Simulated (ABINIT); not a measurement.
# Beyond one shot: Sr3BiN (Pm-3m), part 2 of 2

Wanted: G0W0 and self-consistent gaps of Sr3BiN (Pm-3m), with the cost of the cycles.

ABINIT 10.8.3; LDA and many-body steps on it, plane waves. Known limits of the many-body steps: not at the basis limit; model gap, bands may invert with spin-orbit coupling; screening runs away on this mesh; no spin-orbit coupling; coarse k mesh.

So far. Step 5 (evGW0, cycle 1): Against G0W0 in ABINIT (2×2×2 mesh, 161 bands, screening to 130.6 eV, Godby-Needs plasmon pole), the gap moves by +0.012 eV. This first cycle still uses the starting levels; it takes the full correction, at all points of the mesh, and its linearised value is 0.429 eV. Step 6 (evGW0, cycle 2): Against the cycle before, the gap moves by −0.001 eV.

### 7. Screening, 2×2×2 mesh, 161 bands, screening to 130.6 eV

This step: RPA screening on LDA, plane waves, norm-conserving pseudopotentials.

run.abi

```
acell 3*1.0 Angstrom
rprim 
  5.234939930000 0.000000000000 0.000000000000
  0.000000000000 5.234939930000 0.000000000000
  0.000000000000 0.000000000000 5.234939930000
ntypat 3
znucl 38 83 7
natom 5
typat 1 1 1 2 3
xred 
  0.500000000000 0.500000000000 0.000000000000
  0.000000000000 0.500000000000 0.500000000000
  0.500000000000 0.000000000000 0.500000000000
  0.000000000000 0.000000000000 0.000000000000
  0.500000000000 0.500000000000 0.500000000000
pp_dirpath "pseudos"
pseudos "Sr.upf, Bi.upf, N.upf"
ecut 36
ngkpt 2 2 2
nshiftk 1
shiftk 0 0 0
kptopt 1
chksymbreak 0
istwfk *1
occopt 1
irdwfk 1
optdriver 3
nband 161
ecuteps 4.8
inclvkb 2
awtr 1
symchi 1
gwcalctyp 10
mbpt_sciss 0.397 eV
nqptdm 1
qptdm 
  0 0 0
indata_prefix "in"
outdata_prefix "out"
tmpdata_prefix "tmp"
```

Command:

```sh
> OMP_NUM_THREADS=1 mpirun -n 4 abinit run.abi > log
```

Numbers of over 12 decimals in the logs are rounded to 6 here.

The log of the run:

```text
.Version 10.8.3 of ABINIT. v10.8.2 released Aug 2026.

 Symmetries : space group Pm -3 m (#221); Bravais cP (primitive cubic)
[... echo of the input left out ...]
== DATASET  1 ==================================================================
-   mpi_nproc: 4, omp_nthreads: 1 (-1 if OMP is not activated)

--- !DatasetInfo
iteration_state: {dtset: 1, }
dimensions: {natom: 5, nkpt: 4, mband: 161, nsppol: 1, nspinor: 1, nspden: 1, mpw: 10026, }
cutoff_energies: {ecut:  36.0, pawecutdg:  -1.0, }
electrons: {nelect:   5.80000000E+01, charge:   0.00000000E+00, occopt:   1.00000000E+00, tsmear:   1.00000000E-02, }

 SCREENING: Calculation of the susceptibility and dielectric matrices

 Based on a program developped by R.W. Godby, V. Olevano, G. Onida, and L. Reining.
 Incorporated in ABINIT by V. Olevano, G.-M. Rignanese, and M. Torrent.
.Using double precision arithmetic ; gwpc =  8

[... cell and pseudopotentials left out ...]
--------------------------------------------------------------------------------

 ==== K-mesh for the wavefunctions ====
 Number of points in the irreducible wedge :     4
[... list of points left out ...]
 Together with 48 symmetry operations and time-reversal symmetry
 yields     8 points in the full Brillouin Zone.

 ==== Q-mesh for the screening function ====
 Number of points in the irreducible wedge :     4
[... list of points left out ...]
 Together with 48 symmetry operations and time-reversal symmetry
 yields     8 points in the full Brillouin Zone.

 setmesh: FFT mesh size selected  =    40x   40x   40
          total number of points  =        64000

 vcoul_init : cutoff-mode = AUXILIARY_FUNCTION
 q-points for optical limit:   1
     1)      0.000010    0.000020    0.000030

 Dielectric matrix will be calculated only for some
 selected q points provided by the user through the input variables
 nqptdm and qptdm

- screening: taking advantage of time-reversal symmetry
- Maximum band index for partially occupied states nbvw = 29
- Remaining bands to be divided among processors   nbcw = 132
- Number of bands treated by each node ~33

 rdqps: reading QP wavefunctions of the previous step
        looking for file in_QPS
 file not found, 1st iteration initialized with KS eigenelements

 screening : performing a first self-consistency
 update of the energies in W by a scissor operator
 applying a scissor operator of [eV] :   0.397

 Number of electrons calculated from density =   58.0000; Expected =   58.0000
 average of density, n =  0.059910
 r_s =    1.5854
 omega_plasma =   23.6104 [eV]

 calculating chi0 at frequencies [eV] :
  1    0.000000E+00    0.000000E+00
  2    0.000000E+00    2.361042E+01

--------------------------------------------------------------------------------
  q-point number  1        q = ( 0.000000, 0.000000, 0.000000) [r.l.u.]
--------------------------------------------------------------------------------
[... chi0 elements left out ...]
 For q-point:  0.000010 0.000020 0.000030
  dielectric constant = 347.4836
  dielectric constant without local fields = 375.1363

  Average fulfillment of the sum rule on Im[epsilon] for q-point    1 :     68.39  [%]
[... wings left out ...]
== END DATASET(S) ==============================================================
================================================================================

 -outvars: echo values of variables after computation  --------
           etotal      0.0000000000E+00
            nband         161
             nkpt           4
          spgroup         221
 [... the other variables as echoed above ...]

 Calculation completed.
```

It took 34 s on 4 MPI ranks of Arm Neoverse V1, shared host; peak memory 1.8 GiB; 2.2 min of CPU time.

This step gave:

| Quantity | Value |
| --- | --- |
| ε∞ with local fields, on this mesh, along the program's q direction | 347.5 |
| the same without local fields | 375.1 |
| plasma frequency | 23.61 eV |
| plane waves in the screening matrix | 461 |

This screening uses the functional's bands under a rigid shift, the mean opening of the cycle before.

### 8. Screening, 2×2×2 mesh, 161 bands, screening to 130.6 eV

This step: RPA screening on LDA from quasiparticle energies, plane waves, norm-conserving pseudopotentials.

run.abi, as its differences from that of step 7:

```diff
@@ -32,7 +32,9 @@
 symchi 1
+irdqps 1
 gwcalctyp 10
-mbpt_sciss 0.397 eV
-nqptdm 1
+nqptdm 3
 qptdm 
-  0 0 0
+  0.5000000000 0.0000000000 0.0000000000
+  0.5000000000 0.5000000000 0.0000000000
+  0.5000000000 0.5000000000 0.5000000000
 indata_prefix "in"
```

mrgscr.stdin

```
2
merged
q0_SCR
out_SCR
1
```

Command:

```sh
> OMP_NUM_THREADS=1 mpirun -n 4 abinit run.abi > log; mrgscr < mrgscr.stdin
```

The log of the run:

```text
.Version 10.8.3 of ABINIT. v10.8.2 released Aug 2026.

 Symmetries : space group Pm -3 m (#221); Bravais cP (primitive cubic)
[... echo of the input left out ...]
== DATASET  1 ==================================================================
-   mpi_nproc: 4, omp_nthreads: 1 (-1 if OMP is not activated)

--- !DatasetInfo
iteration_state: {dtset: 1, }
dimensions: {natom: 5, nkpt: 4, mband: 161, nsppol: 1, nspinor: 1, nspden: 1, mpw: 10026, }
cutoff_energies: {ecut:  36.0, pawecutdg:  -1.0, }
[...]
q-point number  1        q = ( 0.500000, 0.000000, 0.000000) [r.l.u.]
--------------------------------------------------------------------------------
[... chi0 elements left out ...]
  Average fulfillment of the sum rule on Im[epsilon] for q-point    2 :     75.14  [%]

--------------------------------------------------------------------------------
  q-point number  2        q = ( 0.500000, 0.500000, 0.000000) [r.l.u.]
--------------------------------------------------------------------------------
[... chi0 elements left out ...]
  Average fulfillment of the sum rule on Im[epsilon] for q-point    3 :     72.86  [%]

 [... 1 further q-points ...]
```

Elapsed: 26 s, on 4 MPI ranks; peak memory 1.5 GiB.

This step gave:

```yaml
plasma_frequency: 23.61 eV
plane_waves_in_the_screening_matrix: 461
```

This screening reads the quasiparticle levels of the cycle before.

### 9. evGW, cycle 1

This step: evGW on LDA, plane waves, norm-conserving pseudopotentials.

run.abi, as its differences from that of step 8:

```diff
@@ -26,12 +26,10 @@
 irdwfk 1
-optdriver 3
+optdriver 4
 nband 161
-ecuteps 4.8
-inclvkb 2
-awtr 1
-symchi 1
-irdqps 1
 gwcalctyp 10
-nqptdm 3
-qptdm 
+ecutsigx 36
+symsigma 1
+nkptgw 4
+kptgw 
+  0.0000000000 0.0000000000 0.0000000000
   0.5000000000 0.0000000000 0.0000000000
@@ -39,2 +37,11 @@
   0.5000000000 0.5000000000 0.5000000000
+bdgw 
+  24 39
+  24 39
+  24 39
+  24 39
+ecuteps 4.8
+irdscr 1
+ppmodel 1
+irdqps 1
 indata_prefix "in"
```

Command:

```sh
> OMP_NUM_THREADS=1 mpirun -n 4 abinit run.abi > log
```

The log of the run:

```text
.Version 10.8.3 of ABINIT. v10.8.2 released Aug 2026.

 Symmetries : space group Pm -3 m (#221); Bravais cP (primitive cubic)
[... echo of the input left out ...]
== DATASET  1 ==================================================================
-   mpi_nproc: 4, omp_nthreads: 1 (-1 if OMP is not activated)

--- !DatasetInfo
iteration_state: {dtset: 1, }
dimensions: {natom: 5, nkpt: 4, mband: 161, nsppol: 1, nspinor: 1, nspden: 1, mpw: 10026, }
cutoff_energies: {ecut:  36.0, pawecutdg:  -1.0, }
[...]
.  kptgw no:  2; Maximum DeltaE = (   0.042   0.000) for band index: 16
.  kptgw no:  3; Maximum DeltaE = (   0.165  -0.000) for band index:  4
.  kptgw no:  4; Maximum DeltaE = (   0.045   0.000) for band index:  1

== END DATASET(S) ==============================================================
================================================================================

 -outvars: echo values of variables after computation  --------
           etotal      0.0000000000E+00
            nband         161
             nkpt           4
          spgroup         221
 [... the other variables as echoed above ...]

 Calculation completed.
```

It took 2.4 min on 4 MPI ranks; peak memory 2 GiB.

This step gave:

| Item | Value |
| --- | --- |
| quasiparticle gap on the mesh | 0.5260 eV |
| gap of the density functional on the mesh | 0.2585 eV |
| k of the valence top | 0, 0, 0 |
| k of the conduction bottom | 0, 0, 0 |
| least direct quasiparticle gap on the computed points | 0.5260 eV |

Against G0W0 in ABINIT (2×2×2 mesh, 161 bands, screening to 130.6 eV, Godby-Needs plasmon pole), the gap moves by +0.097 eV.

### 10. Screening, 2×2×2 mesh, 161 bands, screening to 130.6 eV

This step: RPA screening on LDA, plane waves, norm-conserving pseudopotentials.

run.abi, as its differences from that of step 9:

```diff
@@ -26,22 +26,13 @@
 irdwfk 1
-optdriver 4
+optdriver 3
 nband 161
+ecuteps 4.8
+inclvkb 2
+awtr 1
+symchi 1
 gwcalctyp 10
-ecutsigx 36
-symsigma 1
-nkptgw 4
-kptgw 
-  0.0000000000 0.0000000000 0.0000000000
-  0.5000000000 0.0000000000 0.0000000000
-  0.5000000000 0.5000000000 0.0000000000
-  0.5000000000 0.5000000000 0.5000000000
-bdgw 
-  24 39
-  24 39
-  24 39
-  24 39
-ecuteps 4.8
-irdscr 1
-ppmodel 1
-irdqps 1
+mbpt_sciss 0.469 eV
+nqptdm 1
+qptdm 
+  0 0 0
 indata_prefix "in"
```

The log of the run:

```text
.Version 10.8.3 of ABINIT. v10.8.2 released Aug 2026.

 Symmetries : space group Pm -3 m (#221); Bravais cP (primitive cubic)
[... echo of the input left out ...]
== DATASET  1 ==================================================================
-   mpi_nproc: 4, omp_nthreads: 1 (-1 if OMP is not activated)

--- !DatasetInfo
iteration_state: {dtset: 1, }
dimensions: {natom: 5, nkpt: 4, mband: 161, nsppol: 1, nspinor: 1, nspden: 1, mpw: 10026, }
cutoff_energies: {ecut:  36.0, pawecutdg:  -1.0, }
[...]
[... chi0 elements left out ...]
 For q-point:  0.000010 0.000020 0.000030
  dielectric constant = 317.0387
  dielectric constant without local fields = 340.7096

  Average fulfillment of the sum rule on Im[epsilon] for q-point    1 :     68.57  [%]
[... wings left out ...]
== END DATASET(S) ==============================================================
================================================================================

 -outvars: echo values of variables after computation  --------
           etotal      0.0000000000E+00
            nband         161
             nkpt           4
          spgroup         221
 [... the other variables as echoed above ...]

 Calculation completed.
```

Wall time 34 s (4 MPI ranks); peak memory 1.8 GiB; 2.2 min of CPU time.

Numbers from this step:

- ε∞ with local fields, on this mesh, along the program's q direction: 317.0
- the same without local fields: 340.7
- plasma frequency: 23.61 eV
- plane waves in the screening matrix: 461

This screening uses the functional's bands under a rigid shift, the mean opening of the cycle before.

### 11. Screening, 2×2×2 mesh, 161 bands, screening to 130.6 eV

This step: RPA screening on LDA from quasiparticle energies, plane waves, norm-conserving pseudopotentials.

run.abi, as its differences from that of step 10:

```diff
@@ -32,7 +32,9 @@
 symchi 1
+irdqps 1
 gwcalctyp 10
-mbpt_sciss 0.469 eV
-nqptdm 1
+nqptdm 3
 qptdm 
-  0 0 0
+  0.5000000000 0.0000000000 0.0000000000
+  0.5000000000 0.5000000000 0.0000000000
+  0.5000000000 0.5000000000 0.5000000000
 indata_prefix "in"
```

mrgscr.stdin is that of step 8.

Command:

```sh
> OMP_NUM_THREADS=1 mpirun -n 4 abinit run.abi > log; mrgscr < mrgscr.stdin
```

The log of the run:

```text
.Version 10.8.3 of ABINIT. v10.8.2 released Aug 2026.

 Symmetries : space group Pm -3 m (#221); Bravais cP (primitive cubic)
[... echo of the input left out ...]
== DATASET  1 ==================================================================
-   mpi_nproc: 4, omp_nthreads: 1 (-1 if OMP is not activated)

--- !DatasetInfo
iteration_state: {dtset: 1, }
dimensions: {natom: 5, nkpt: 4, mband: 161, nsppol: 1, nspinor: 1, nspden: 1, mpw: 10026, }
cutoff_energies: {ecut:  36.0, pawecutdg:  -1.0, }
[...]
q-point number  1        q = ( 0.500000, 0.000000, 0.000000) [r.l.u.]
--------------------------------------------------------------------------------
[... chi0 elements left out ...]
  Average fulfillment of the sum rule on Im[epsilon] for q-point    2 :     75.26  [%]

--------------------------------------------------------------------------------
  q-point number  2        q = ( 0.500000, 0.500000, 0.000000) [r.l.u.]
--------------------------------------------------------------------------------
[... chi0 elements left out ...]
  Average fulfillment of the sum rule on Im[epsilon] for q-point    3 :     72.96  [%]

 [... 1 further q-points ...]
```

Run time: 26 s. Hardware: 4 MPI ranks; peak memory 1.5 GiB; 1.7 min of CPU time.

This step gave:

| Property | Result |
| --- | --- |
| plasma frequency | 23.61 eV |
| plane waves in the screening matrix | 461 |

This screening reads the quasiparticle levels of the cycle before.

### 12. evGW, cycle 2

This step: evGW on LDA, plane waves, norm-conserving pseudopotentials.

run.abi, as its differences from that of step 11:

```diff
@@ -26,12 +26,10 @@
 irdwfk 1
-optdriver 3
+optdriver 4
 nband 161
-ecuteps 4.8
-inclvkb 2
-awtr 1
-symchi 1
-irdqps 1
 gwcalctyp 10
-nqptdm 3
-qptdm 
+ecutsigx 36
+symsigma 1
+nkptgw 4
+kptgw 
+  0.0000000000 0.0000000000 0.0000000000
   0.5000000000 0.0000000000 0.0000000000
@@ -39,2 +37,11 @@
   0.5000000000 0.5000000000 0.5000000000
+bdgw 
+  24 39
+  24 39
+  24 39
+  24 39
+ecuteps 4.8
+irdscr 1
+ppmodel 1
+irdqps 1
 indata_prefix "in"
```

Command:

```sh
> OMP_NUM_THREADS=1 mpirun -n 4 abinit run.abi > log
```

The log of the run:

```text
.Version 10.8.3 of ABINIT. v10.8.2 released Aug 2026.

 Symmetries : space group Pm -3 m (#221); Bravais cP (primitive cubic)
[... echo of the input left out ...]
== DATASET  1 ==================================================================
-   mpi_nproc: 4, omp_nthreads: 1 (-1 if OMP is not activated)

--- !DatasetInfo
iteration_state: {dtset: 1, }
dimensions: {natom: 5, nkpt: 4, mband: 161, nsppol: 1, nspinor: 1, nspden: 1, mpw: 10026, }
cutoff_energies: {ecut:  36.0, pawecutdg:  -1.0, }
[...]
.  kptgw no:  2; Maximum DeltaE = (  -0.002   0.000) for band index: 16
.  kptgw no:  3; Maximum DeltaE = (  -0.016  -0.000) for band index:  4
.  kptgw no:  4; Maximum DeltaE = (   0.001   0.000) for band index:  1

== END DATASET(S) ==============================================================
================================================================================

 -outvars: echo values of variables after computation  --------
           etotal      0.0000000000E+00
            nband         161
             nkpt           4
          spgroup         221
 [... the other variables as echoed above ...]

 Calculation completed.
```

The job ended after 2.4 min (4 MPI ranks; peak memory 2 GiB).

Numbers from this step:

- quasiparticle gap on the mesh: 0.5280 eV
- gap of the density functional on the mesh: 0.2585 eV
- k of the valence top: 0, 0, 0
- k of the conduction bottom: 0, 0, 0
- least direct quasiparticle gap on the computed points: 0.5280 eV

Against the cycle before, the gap moves by +0.002 eV.

### 13. Side by side

Times are wall times on 4 MPI ranks of Arm Neoverse V1, shared host, good to a factor of about two. A run's time includes the screening step that it read.

| run | mesh | bands | screening cutoff (eV) | DFT gap (eV) | gap on the mesh (eV) | direct (eV) | ε∞ used | time |
| --- | --- | --- | --- | --- | --- | --- | --- | --- |
| G0W0 | 2×2×2 | 161 | 130.6 | 0.259 | 0.429 | 0.429 | 762.72 | 68 s |
| evGW0, cycle 1 | 2×2×2 | 161 | 130.6 | 0.259 | 0.441 | 0.441 | 762.72 | 3.3 min |
| evGW0, cycle 2 | 2×2×2 | 161 | 130.6 | 0.259 | 0.440 | 0.440 | 762.72 | 3.3 min |
| evGW, cycle 1 | 2×2×2 | 161 | 130.6 | 0.259 | 0.526 | 0.526 | 347.48 | 3.4 min |
| evGW, cycle 2 | 2×2×2 | 161 | 130.6 | 0.259 | 0.528 | 0.528 | 317.04 | 3.4 min |

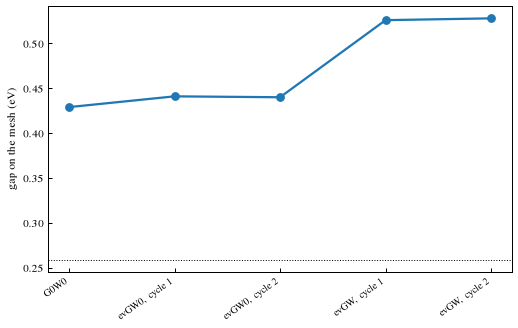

The gap through the cycles; the dotted line is the starting gap.

### 14. What came out

| Property | Result |
| --- | --- |
| G0W0 | 0.429 eV |
| evGW0, cycle 1 | 0.441 eV |
| evGW0, cycle 2 | 0.440 eV |
| evGW, cycle 1 | 0.526 eV |
| evGW, cycle 2 | 0.528 eV |
| known limits | not at the basis limit; model gap, bands may invert with spin-orbit coupling; screening runs away on this mesh; no spin-orbit coupling; coarse k mesh |

**Reading.** Only the bands that the input lists are updated; the others, empty or deep, keep the functional's energies or take a rigid shift. The evGW loop starts from the last levels of evGW0, so its cycles and time come on top of those. evGW0 ends at 0.44 eV, +0.01 eV from G0W0, after 2 cycles that took 4.8 min beside the first screening; the last moved the gap by 0.001 eV. evGW ends at 0.53 eV, +0.10 eV from G0W0, after 2 cycles that took 6.8 min beside the first screening; the last moved the gap by 0.002 eV. Bands and cutoff are finite, so the gap is not at the basis limit. The miss can reach some tenths of an eV and take either sign; the mesh is an error of its own. The 2×2×2 mesh is coarse for this cell, which bears on the long-range parts of exchange and screening. Where an edge is built on 6p states of lead, bismuth or thallium, scalar-relativistic gaps usually stand too wide, by a few tenths to over one eV. With atoms this heavy and so narrow a gap, spin-orbit coupling can invert the bands. These scalar-relativistic gaps are then model values, not to be set against experiment, and a spin-orbit change taken from DFT can't simply be added. On this mesh the RPA ε∞ passes 90, more than nearly any semiconductor shows; a coarse mesh does this where one point with a narrow direct gap carries much weight. The screening is then too strong, and the G0W0 gap should not be taken as the material's. In the updated screening the q = 0 part is built from Kohn-Sham bands under a rigid shift, the other q from the quasiparticle levels.

[Paths, hosts, dates, memory and timing lines, banners, echoed tables and standing remarks are left out of the program output.]

[Logs are printed without paths, hosts, clocks, repeated set-up lines and the standing remarks that a program may print on its own settings, such as how far it seeks lower states.]

[Runs of the session that timed out or met a known fault of the program may be left out.]

[Hosts, paths, dates, database ids (printed as entryN), source tags and the programs' standing remarks are cut or masked in the printed files.]

[G0W0 gaps are taken among the corrected bands and points alone; a level outside them can change the order at an edge.]

[Where the unnamed code stands beside ABINIT at settings called matched, ABINIT's density can come from a denser mesh and the files from another edition; pairs whose starting gaps differed by over 0.03 eV were left out, so agreement reads better than it is.]
